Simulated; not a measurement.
# Zone-centre vibrations of ZnS

ZnS (space group F4̄3m, No. 216), a = 5.297 Å. The modes were computed with LDA by linear response (a plane-wave cutoff of 420 eV and 12 × 12 × 12 k-points), at the computed lattice constants. Each line is drawn with a width of 10 cm⁻¹, chosen for the plot; the lines are those of transverse modes, and the longitudinal ones of polar modes lie higher.

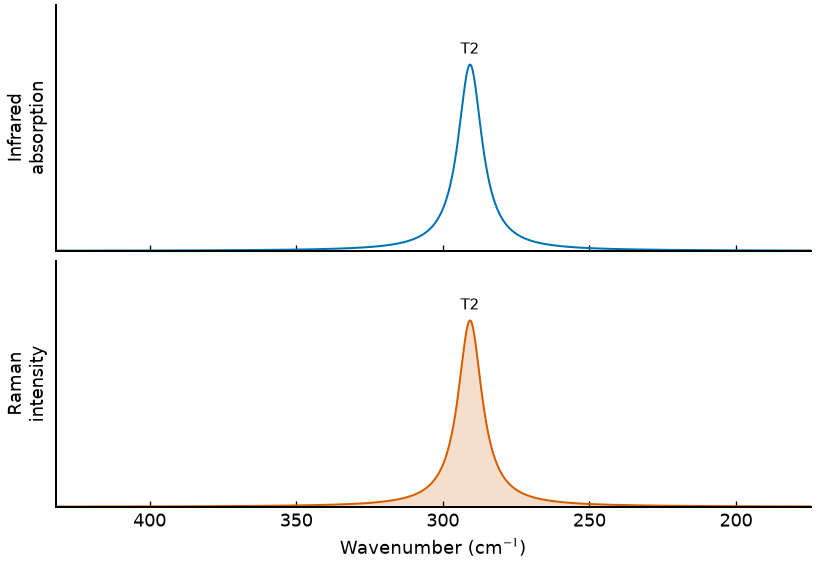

With two atoms in the primitive cell there are 3 optical modes. The two transverse ones lie at 290.7 cm⁻¹; the longitudinal one is lifted by its electric field. The crystal lacks a centre of inversion, which lets a mode appear in both spectra: 291 cm⁻¹. The vibrations raise the dielectric constant from 6.18 (electrons alone) to 8.80. By the Lyddane–Sachs–Teller relation the longitudinal partner of the single infrared mode then lies at 347 cm⁻¹.

Run time: 72 s on 4 threads of Intel Xeon at 2.80GHz (Skylake/Cascade Lake), shared host (DFPT phonons and Raman tensors, LDA, ZnS, 2 atoms, k-mesh 12×12×12, cutoff 420 eV).
